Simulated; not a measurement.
# Magnetic order in a calculation of Eu₂ZnSb₂

Eu₂ZnSb₂, hexagonal, space group P6̄m2 (No. 187). Collinear spins, PBEsol+U. Red arrows stand for moments up, blue ones for moments down; the arrows' direction in space is only a way to draw them. Other atoms are drawn small. Thin lines mark a cell that repeats in the calculation.

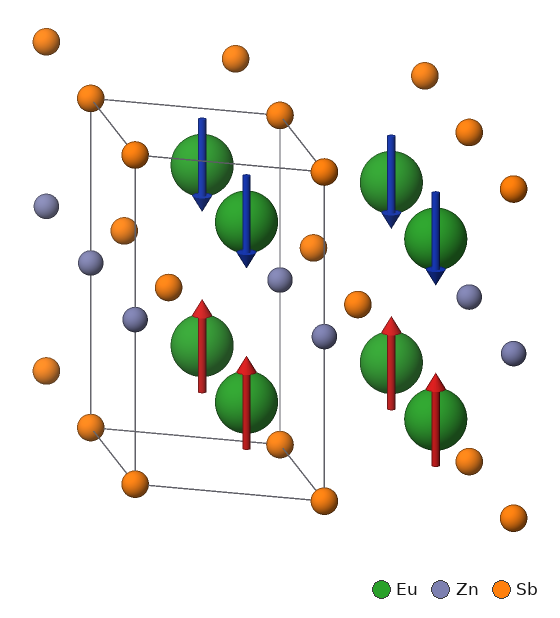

The Eu atoms carry 6.94 μB each, as the program attributes them to the atoms. Counted once each, as many moments point up as down, so the order is antiferromagnetic; the picture shows some atoms more than once. Seen from any one Eu atom, the one Eu at 3.68 Å is antiparallel; the one Eu at 4.45 Å is antiparallel; all six Eu at 4.68 Å are parallel. Whether this order is the lowest in energy takes runs of other orders to tell.

Run time: 4.5 min on 4 threads of Arm Neoverse V1, shared host (SCF and magnetic anisotropy, from a saved state, PBEsol+U, spin-polarised, Eu2ZnSb2, 5 atoms, k-mesh 10×10×6, cutoff 420 eV). The earlier runs whose files it reads are not counted.
